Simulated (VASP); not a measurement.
# In2Ni3Se2: the relaxed cell at several levels

Wanted: equilibrium cells of In2Ni3Se2 at many levels, with their cost. The levels: LDA, PBEsol, r2SCAN, r2SCAN + rVV10, AM05, rev-vdW-DF2 and optB88-vdW. The start is a computed cell from the Materials Project.

Calculated with VASP 6.6.1; LDA, spin-polarised from a ferromagnetic start; plane waves and PAW (In_d, Ni, Se), in the first sound run; inputs show where later runs differ.

### Step 1. Starting point

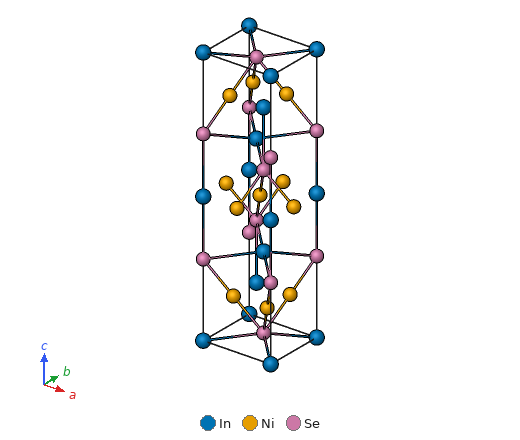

The cell as given, slightly off an axis (indium blue, nickel orange, selenium pink). This picture shows the conventional cell, with its axes. Bonds to atoms that aren't drawn are left out. Some periodic images of atoms are drawn too.

Structure file:

```cif
data_structure
_symmetry_space_group_name_H-M 'P 1'
_symmetry_Int_Tables_number 1
_cell_length_a 5.6610
_cell_length_b 5.6610
_cell_length_c 5.6610
_cell_angle_alpha 57.205
_cell_angle_beta 57.205
_cell_angle_gamma 57.205
_cell_volume 120.02
loop_
_atom_site_label
_atom_site_type_symbol
_atom_site_fract_x
_atom_site_fract_y
_atom_site_fract_z
_atom_site_occupancy
In1 In 0.00000 0.00000 0.00000 1
In2 In 0.50000 0.50000 0.50000 1
Ni3 Ni 0.00000 0.00000 0.50000 1
Ni4 Ni 0.00000 0.50000 0.00000 1
Ni5 Ni 0.50000 0.00000 0.00000 1
Se6 Se 0.28279 0.28279 0.28279 1
Se7 Se 0.71721 0.71721 0.71721 1
```

### Step 2. Relaxation with LDA

Properties are meant for the cell that this level of theory prefers, so cell and atoms are relaxed first (ISIF = 3) until forces and stress are small; EDIFFG sets the threshold. LDA, the lowest rung, knows the local density alone.

Contents of INCAR:

```
SYSTEM = In2Ni3Se2
PREC = Accurate
ENCUT = 520
EDIFF = 1E-06
NELM = 100
ISMEAR = -1
SIGMA = 0.05
LREAL = .FALSE.
ALGO = Normal
GGA = CA
NBANDS = 47
ISPIN = 2
MAGMOM = 0 0 1 1 1 0 0
LASPH = .TRUE.
LMAXMIX = 4
LORBIT = 11
LWAVE = .FALSE.
LCHARG = .FALSE.
KPAR = 8
IBRION = 2
NSW = 60
ISIF = 3
EDIFFG = -0.01
```

Contents of POSCAR:

```
In2Ni3Se2
1.0
    2.7100825649      1.5646668984      4.7174557328
   -2.7100825649      1.5646668984      4.7174557328
    0.0000000000     -3.1293337967      4.7174557328
In Ni Se
2 3 2
Direct
    0.0000000000      0.0000000000      0.0000000000
    0.5000000000      0.5000000000      0.5000000000
    0.0000000000      0.0000000000      0.5000000000
    0.0000000000      0.5000000000      0.0000000000
    0.5000000000      0.0000000000      0.0000000000
    0.2827914800      0.2827914800      0.2827914800
    0.7172085200      0.7172085200      0.7172085200
```

Contents of KPOINTS:

```
Automatic mesh
0
Gamma
5 5 5
0 0 0
```

PAW data sets: In_d, Ni and Se (PBE family, release 64).

Command:

```
mpirun -np 8 vasp_std
```

Output:

```text
[banner, memory and clock lines left out]
running    8 mpi-ranks, on    1 nodes
 distrk:  each k-point on    1 cores,    8 groups
 distr:  one band on    1 cores,    1 groups

 POSCAR found type information on POSCAR InNiSe
 POSCAR found :  3 types and       7 ions
|                                                                             |
|           W    W    AA    RRRRR   N    N  II  N    N   GGGG   !!!           |
|           W    W   A  A   R    R  NN   N  II  NN   N  G    G  !!!           |
|           W    W  A    A  R    R  N N  N  II  N N  N  G       !!!           |
|           W WW W  AAAAAA  RRRRR   N  N N  II  N  N N  G  GGG   !            |
|           WW  WW  A    A  R   R   N   NN  II  N   NN  G    G                |
|           W    W  A    A  R    R  N    N  II  N    N   GGGG   !!!           |
|                                                                             |
|     For optimal performance we recommend to set                             |
|       NCORE = 2 up to number-of-cores-per-socket                            |
|     NCORE specifies how many cores store one orbital (NPAR=cpu/NCORE).      |
|     This setting can greatly improve the performance of VASP for DFT.       |
|     The default, NCORE=1 might be grossly inefficient on modern             |
|     multi-core architectures or massively parallel machines. Do your        |
|     Unfortunately you need to use the default for GW and RPA                |
|     calculations (for HF NCORE is supported but not extensively tested      |
|     yet).                                                                   |
|                                                                             |

|                                                                             |
|               ----> ADVICE to this user running VASP <----                  |
|                                                                             |
|     You enforced a specific xc type in the INCAR file but a different       |
|     [... a line on the potential file left out ...]
|     I HOPE YOU KNOW WHAT YOU ARE DOING!                                     |
|                                                                             |

 LDA part: xc-table for (Slater(with rela. corr.)+CA(PZ))
 , standard interpolation
 POSCAR, INCAR and KPOINTS ok, starting setup
 FFT: planning ... GRIDC
 FFT: planning ... GRID_SOFT
 FFT: planning ... GRID
 WAVECAR not read
 entering main loop
       N       E                     dE             d eps       ncg     rms          rms(c)
DAV:   1     0.634003971140E+03    0.63400E+03   -0.29429E+04  3572   0.186E+03
DAV:   2     0.473751587129E+02   -0.58663E+03   -0.56027E+03  3572   0.453E+02
DAV:   3    -0.355283738882E+02   -0.82904E+02   -0.79484E+02  3888   0.182E+02
DAV:   4    -0.400175917031E+02   -0.44892E+01   -0.44445E+01  4192   0.421E+01
DAV:   5    -0.401832973007E+02   -0.16571E+00   -0.16566E+00  5239   0.797E+00    0.201E+01
DAV:   6    -0.452802373795E+02   -0.50969E+01   -0.43493E+01  4356   0.857E+01    0.259E+01
DAV:   7    -0.372016512841E+02    0.80786E+01   -0.16954E+01  4549   0.648E+01    0.531E+00
DAV:   8    -0.372311602253E+02   -0.29509E-01   -0.26867E+00  5224   0.143E+01    0.370E+00
DAV:   9    -0.371360152004E+02    0.95145E-01   -0.61548E-01  4291   0.810E+00    0.128E+00
DAV:  10    -0.371383311730E+02   -0.23160E-02   -0.35466E-02  4243   0.145E+00    0.113E+00
DAV:  11    -0.371370272860E+02    0.13039E-02   -0.35907E-03  5482   0.415E-01    0.804E-01
DAV:  12    -0.371357819181E+02    0.12454E-02   -0.24355E-03  5499   0.586E-01    0.120E-01
DAV:  13    -0.371358275950E+02   -0.45677E-04   -0.66013E-04  4009   0.136E-01    0.834E-02
DAV:  14    -0.371358208134E+02    0.67817E-05   -0.17191E-05  4782   0.310E-02    0.505E-02
DAV:  15    -0.371358142400E+02    0.65733E-05   -0.15987E-05  4735   0.274E-02    0.130E-02
DAV:  16    -0.371358149531E+02   -0.71311E-06   -0.31893E-06  3406   0.172E-02
   1 F= -.37135815E+02 E0= -.37120852E+02  d E =-.371358E+02  mag=     0.0003
 curvature:   0.00 expect dE= 0.000E+00 dE for cont linesearch  0.000E+00
 trial: gam= 0.00000 g(F)=  0.463E-02 g(S)=  0.323E+00 ort = 0.000E+00 (trialstep = 0.100E+01)
 search vector abs. value=  0.328E+00
 bond charge predicted
       N       E                     dE             d eps       ncg     rms          rms(c)
DAV:   1    -0.449845793154E+02   -0.78488E+01   -0.10065E+02  4113   0.117E+02    0.252E+01
DAV:   2    -0.526209543621E+02   -0.76364E+01   -0.88969E+01  4030   0.131E+02    0.324E+01
DAV:   3    -0.372487333409E+02    0.15372E+02   -0.31450E+01  4227   0.955E+01    0.575E+00
DAV:   4    -0.373058412410E+02   -0.57108E-01   -0.57773E+00  5049   0.202E+01    0.474E+00
DAV:   5    -0.371774773499E+02    0.12836E+00   -0.92676E-01  4546   0.107E+01    0.259E+00
DAV:   6    -0.371719413370E+02    0.55360E-02   -0.77547E-02  4606   0.243E+00    0.152E+00
DAV:   7    -0.371652500646E+02    0.66913E-02   -0.23570E-02  5444   0.204E+00    0.340E-01
DAV:   8    -0.371642589449E+02    0.99112E-03   -0.42198E-03  5190   0.744E-01    0.141E-01
DAV:   9    -0.371642577715E+02    0.11734E-05   -0.14125E-03  5028   0.180E-01    0.506E-02
DAV:  10    -0.371642374977E+02    0.20274E-04   -0.14179E-04  4849   0.144E-01    0.436E-02
DAV:  11    -0.371642393026E+02   -0.18048E-05   -0.54218E-05  4674   0.338E-02    0.279E-02
DAV:  12    -0.371642347731E+02    0.45294E-05   -0.14737E-05  5276   0.446E-02    0.735E-03
DAV:  13    -0.371642348290E+02   -0.55918E-07   -0.28753E-06  3602   0.138E-02
   2 F= -.37164235E+02 E0= -.37150549E+02  d E =-.284199E-01  mag=    -0.0000
[...]
3 F= -.37230064E+02 E0= -.37215783E+02  d E =-.942494E-01  mag=     0.0000
[...]
4 F= -.37247245E+02 E0= -.37231590E+02  d E =-.171809E-01  mag=     0.0000
[...]
5 F= -.37250614E+02 E0= -.37234128E+02  d E =-.205501E-01  mag=     0.0000
[...]
6 F= -.37250613E+02 E0= -.37234091E+02  d E =-.205489E-01  mag=     0.0000
[...]
7 F= -.37250580E+02 E0= -.37234030E+02  d E =0.334382E-04  mag=     0.0000
[...]
8 F= -.37250632E+02 E0= -.37234095E+02  d E =-.184058E-04  mag=    -0.0000
 curvature:  -0.22 expect dE=-0.183E-04 dE for cont linesearch -0.830E-05
 ZBRENT: interpolating
 opt :   0.2592  next Energy=   -37.250636 (dE=-0.232E-04)
 bond charge predicted
       N       E                     dE             d eps       ncg     rms          rms(c)
DAV:   1    -0.372506751226E+02   -0.42709E-04   -0.64470E-04  4090   0.308E-01    0.592E-02
DAV:   2    -0.372507374127E+02   -0.62290E-04   -0.60055E-04  4092   0.323E-01    0.878E-02
DAV:   3    -0.372506316517E+02    0.10576E-03   -0.27537E-04  4304   0.231E-01    0.130E-02
DAV:   4    -0.372506298551E+02    0.17967E-05   -0.13851E-05  4436   0.330E-02    0.643E-03
DAV:   5    -0.372506295343E+02    0.32077E-06   -0.79759E-07  2206   0.113E-02
   9 F= -.37250630E+02 E0= -.37234098E+02  d E =-.163574E-04  mag=    -0.0000
 curvature:  -0.13 expect dE=-0.258E-05 dE for cont linesearch -0.388E-06
 trial: gam=-0.00633 g(F)=  0.387E-06 g(S)=  0.198E-04 ort = 0.200E-04 (trialstep = 0.883E+00)
 search vector abs. value=  0.199E-04
 reached required accuracy - stopping structural energy minimisation
```

It took 8.3 min on 8 MPI ranks of AMD EPYC 7R43, shared host; peak memory 2.7 GiB.

The logs omit lines about the potential files and the build; timing stands in the text.

Parts of OUTCAR (step 2):

```text
ion  position               nearest neighbor table
   1  0.000  0.000  0.000-   3 2.83   3 2.83   5 2.83   4 2.83   4 2.83   5 2.83   7 3.21   6 3.21
                             7 3.21   6 3.21   7 3.21   6 3.21   2 3.92   2 3.92   2 3.92   2 3.92
   2  0.500  0.500  0.500-   4 2.71   5 2.71   5 2.71   4 2.71   3 2.71   3 2.71   6 3.07   7 3.07
                             1 3.92   1 3.92   1 3.92   1 3.92   1 3.92   1 3.92
   3  0.000  0.000  0.500-   6 2.27   7 2.27   4 2.71   5 2.71   4 2.71   5 2.71   2 2.71   2 2.71
                             1 2.83   1 2.83
   4  0.000  0.500  0.000-   6 2.27   7 2.27   2 2.71   3 2.71   3 2.71   2 2.71   5 2.71   5 2.71
                             1 2.83   1 2.83
   5  0.500  0.000  0.000-   6 2.27   7 2.27   2 2.71   3 2.71   2 2.71   3 2.71   4 2.71   4 2.71
                             1 2.83   1 2.83
   6  0.283  0.283  0.283-   4 2.27   5 2.27   3 2.27   2 3.07   1 3.21   1 3.21   1 3.21
   7  0.717  0.717  0.717-   4 2.27   5 2.27   3 2.27   2 3.07   1 3.21   1 3.21   1 3.21

  LATTYP: Found a trigonal (rhomboedric) cell.
 ALAT       =     5.6610174529
 COS(alpha) =     0.5416406948

 Subroutine GETGRP returns: Found 12 space group operations
 (whereof 12 operations were pure point group operations)

The static configuration has the point symmetry D_3d.

 Found     19 irreducible k-points:

   k-points           NKPTS =     19   k-points in BZ     NKDIM =     19   number of bands    NBANDS=     47

   dimension x,y,z NGX =    42 NGY =   42 NGZ =   42
   dimension x,y,z NGXF=    84 NGYF=   84 NGZF=   84

   ENCUT  =  520.0 eV  38.22 Ry    6.18 a.u.  10.53 10.53 10.53*2*pi/ulx,y,z

   NELECT =      68.0000    total number of electrons

 k-points in reciprocal lattice and weights: Automatic mesh
   0.00000000  0.00000000  0.00000000       0.008
   0.20000000 -0.00000000  0.00000000       0.048
   0.40000000  0.00000000  0.00000000       0.048
   0.20000000  0.20000000  0.00000000       0.048
   0.40000000  0.20000000  0.00000000       0.096
  -0.40000000  0.20000000  0.00000000       0.096
  -0.20000000  0.20000000  0.00000000       0.048
   0.40000000  0.40000000  0.00000000       0.048
  -0.40000000  0.40000000  0.00000000       0.048
[...]
0.40000000  0.40000000  0.40000000       0.016
  -0.40000000  0.40000000  0.40000000       0.048

 average (electrostatic) potential at core
       1 -92.6036       2 -92.3893       3 -82.4323       4 -82.4323       5 -82.4323
       6 -50.3821       7 -50.3821

 E-fermi :   8.3589

 spin component 1
 k-point     1 :       0.0000    0.0000    0.0000
  band No.  band energies     occupation
    ...
     32       7.1468      1.00000
     33       7.1468      1.00000
     34       7.7876      0.99999
     35       7.9358      0.99979
     36       7.9358      0.99979
     37       8.5739      0.01339
     38       8.8988      0.00002
     39      12.1548      0.00000
     40      12.1548      0.00000
     41      13.7492      0.00000
    ...

 k-point     2 :       0.2000   -0.0000    0.0000
  band No.  band energies     occupation
    ...
     31       6.9587      1.00000
     32       7.2461      1.00000
     33       7.4480      1.00000
     34       8.0543      0.99774
     35       8.1915      0.96600
     36       8.4166      0.23985
     37       9.1557      0.00000
     38      10.1240      0.00000
     39      12.4305      0.00000
     40      12.4724      0.00000
    ...

 k-point     3 :       0.4000    0.0000    0.0000
  band No.  band energies     occupation
    ...
     30       6.8795      1.00000
     31       7.0730      1.00000
     32       7.1116      1.00000
     33       8.0301      0.99861
     34       8.2949      0.78232
     35       8.6810      0.00159
     36       9.6295      0.00000
     37       9.8061      0.00000
     38      11.0146      0.00000
     39      11.9063      0.00000
    ...

 k-point     4 :       0.2000    0.2000    0.0000
  band No.  band energies     occupation
    ...
     30       6.9681      1.00000
     31       7.1156      1.00000
     32       7.2318      1.00000
     33       7.3374      1.00000
     34       7.7860      0.99999
     35       8.6574      0.00255
     36       9.0223      0.00000
     37       9.2574      0.00000
     38      10.0227      0.00000
     39      12.0061      0.00000
    ...

 k-point     5 :       0.4000    0.2000    0.0000
  band No.  band energies     occupation
    ...
     30       7.0283      1.00000
     31       7.0751      1.00000
     32       7.2583      1.00000
     33       7.6006      1.00000
     34       7.9022      0.99989
     35       9.0131      0.00000
     36       9.9380      0.00000
     37      10.2087      0.00000
     38      10.6123      0.00000
     39      11.4991      0.00000
    ...

 k-point     6 :      -0.4000    0.2000    0.0000
  band No.  band energies     occupation
    ...
     30       6.9102      1.00000
     31       7.1154      1.00000
     32       7.1847      1.00000
     33       7.6363      1.00000
     34       8.3504      0.54235
     35       8.7876      0.00019
     36       9.6264      0.00000
     37      10.6400      0.00000
     38      11.2026      0.00000
     39      11.8880      0.00000
    ...

  Total        0.0242489      0.0242489     -0.0411659      0.0000000     -0.0000000      0.0000000
  in kB        0.3434945      0.3434945     -0.5831303      0.0000000     -0.0000000      0.0000000
  external PRESSURE =       0.0346196 kB  Pullay stress =       0.0000000 kB

  energy-cutoff  :      520.00
  volume of cell :      113.11
      direct lattice vectors                 reciprocal lattice vectors
     2.647059113  1.528280291  4.659770686     0.188888868  0.109055039  0.071534278
    -2.647059113  1.528280291  4.659770686    -0.188888868  0.109055039  0.071534278
     0.000000000 -3.056560582  4.659770686     0.000000000 -0.218110078  0.071534278

 POSITION                                       TOTAL-FORCE (eV/Angst)
 -----------------------------------------------------------------------------------
      0.00000     -0.00000      0.00000         0.000000     -0.000000     -0.000000
      0.00000      0.00000      6.98966        -0.000000      0.000000      0.000000
      0.00000     -1.52828      2.32989         0.000000     -0.000000      0.000000
     -1.32353      0.76414      2.32989         0.000000     -0.000000      0.000000
      1.32353      0.76414      2.32989         0.000000     -0.000000      0.000000
      0.00000      0.00000      3.98269         0.000000      0.000000      0.002003
      0.00000      0.00000      9.99662        -0.000000     -0.000000     -0.002003
 -----------------------------------------------------------------------------------
    total drift:                               -0.000000      0.000000     -0.000000

  FREE ENERGIE OF THE ION-ELECTRON SYSTEM (eV)
  ---------------------------------------------------
  free  energy   TOTEN  =       -37.2506295343 eV

  energy  without entropy=      -37.2175668658  energy(sigma->0) =      -37.23409820

 reached required accuracy - stopping structural energy minimisation

 total charge
# of ion       s       p       d       tot
------------------------------------------
    1        0.886   0.585   9.895  11.366
    2        0.943   0.652   9.899  11.493
    3        0.446   0.530   8.506   9.482
    4        0.446   0.530   8.506   9.482
    5        0.446   0.530   8.506   9.482
    6        1.472   2.338   0.096   3.906
    7        1.472   2.338   0.096   3.906
--------------------------------------------------
tot          6.110   7.501  45.505  59.116

 magnetization (x)
# of ion       s       p       d       tot
------------------------------------------
    1        0.000  -0.000   0.000   0.000
    2       -0.000  -0.000   0.000  -0.000
    3       -0.000  -0.000  -0.000  -0.000
    4       -0.000  -0.000  -0.000  -0.000
    5       -0.000  -0.000  -0.000  -0.000
    6        0.000   0.000  -0.000   0.000
    7        0.000   0.000  -0.000   0.000
--------------------------------------------------
tot          0.000  -0.000  -0.000  -0.000

[... 1 further part left out ...]
```

CONTCAR:

```
In2Ni3Se2
   1.00000000000000
     2.6470591125591980    1.5282802912249080    4.6597706856428358
    -2.6470591125591980    1.5282802912249080    4.6597706856428358
     0.0000000000000000   -3.0565605823533546    4.6597706856432435
  In              Ni              Se
     2     3     2
Direct
     0.0000000000000000    0.0000000000000000    0.0000000000000000
     0.5000000000000000    0.5000000000000000    0.5000000000000000
     0.0000000000000000    0.0000000000000000    0.5000000000000000
     0.0000000000000000    0.5000000000000000    0.0000000000000000
     0.5000000000000000    0.0000000000000000    0.0000000000000000
     0.2848991783282165    0.2848991783282165    0.2848991783282160
     0.7151008216717836    0.7151008216717836    0.7151008216717840
```

The moments of the start collapse, so the state is non-magnetic; other starts or orders were not tried. The k-mesh is coarse for a metal. The PAW data sets were made with PBE, though LDA sets exist; this is a small mismatch. The run keeps the 12 symmetry operations of its start, so it cannot find a distortion of lower symmetry.

Relaxation path:

```csv
step,energy less that of the first step (eV),largest force (eV/Å),pressure (GPa),volume (Å³)
1,0.0000,0.2192,-5.27,120.02
2,-0.0284,1.1422,4.94,110.49
3,-0.0942,0.4835,-0.19,114.65
4,-0.1114,0.1995,-0.05,113.72
5,-0.1148,0.0180,0.06,113.09
6,-0.1148,0.0093,0.11,113.06
7,-0.1148,0.0192,-0.16,113.24
8,-0.1148,0.0016,-0.08,113.13
9,-0.1148,0.0020,0.00,113.11
```

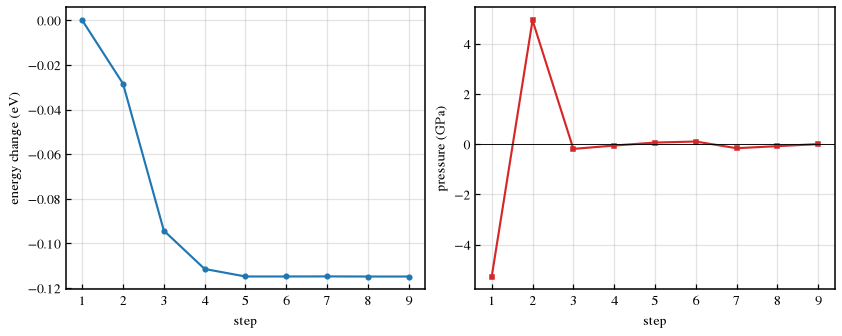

Energy and pressure along the relaxation.

```csv
"conventional cell, symmetrised",before,after,change
a (Å),5.420,5.294,-2.3 %
b (Å),5.420,5.294,-2.3 %
c (Å),14.152,13.979,-1.2 %
volume (Å³/atom),17.15,16.16,-5.8 %
```

The atoms that moved most (Å, as changes of fractional coordinates times the final cell):

```csv
atom,dx,dy,dz,length
Se7,0.000,0.000,-0.029,0.029
Se6,0.000,0.000,0.029,0.029
```

Final coordinates:

```
In Ni Se
1.0
     2.64706    1.52828    4.65977
    -2.64706    1.52828    4.65977
     0.00000   -3.05656    4.65977
In Ni Se
2 3 2
Direct
  0.00000 0.00000 0.00000
  0.50000 0.50000 0.50000
  0.00000 0.00000 0.50000
  0.00000 0.50000 0.00000
  0.50000 0.00000 0.00000
  0.28490 0.28490 0.28490
  0.71510 0.71510 0.71510
```

Numbers from this step:

```yaml
electrons: 68
bands: 47
irreducible_k_points: 19
symmetry_operations: 12
free_energy_toten: -37.25 eV
energy_at_zero_smearing: -37.23 eV
fermi_energy: 8.359 eV
pressure: 0.003462 GPa
metallic: yes
scf_cycles_over_all_ionic_steps: 82
```

The spin moment in the PAW sphere vanishes on all atoms.

It ends with a largest force of 0.002 eV/Å and a pressure of 0.00 GPa. The conventional cell has a = 5.294 and c = 13.979 Å.

(Part 1 of 4 ends here.)

[Lines on the potential files, build, host, timing and source positions are cut from VASP's logs without a mark.]

[Logs are printed without paths, hosts, clocks, repeated set-up lines and the standing remarks that a program may print on its own settings, such as how far it seeks lower states.]

[Hosts, paths, dates, database ids (printed as entryN), source tags and the programs' standing remarks are cut or masked in the printed files.]

[A measured line is paired with the nearest computed mode of its activity, which favours agreement.]

[In band tables of VASP the shares of atoms and orbitals are scaled to a sum of 1 inside the atoms' spheres.]
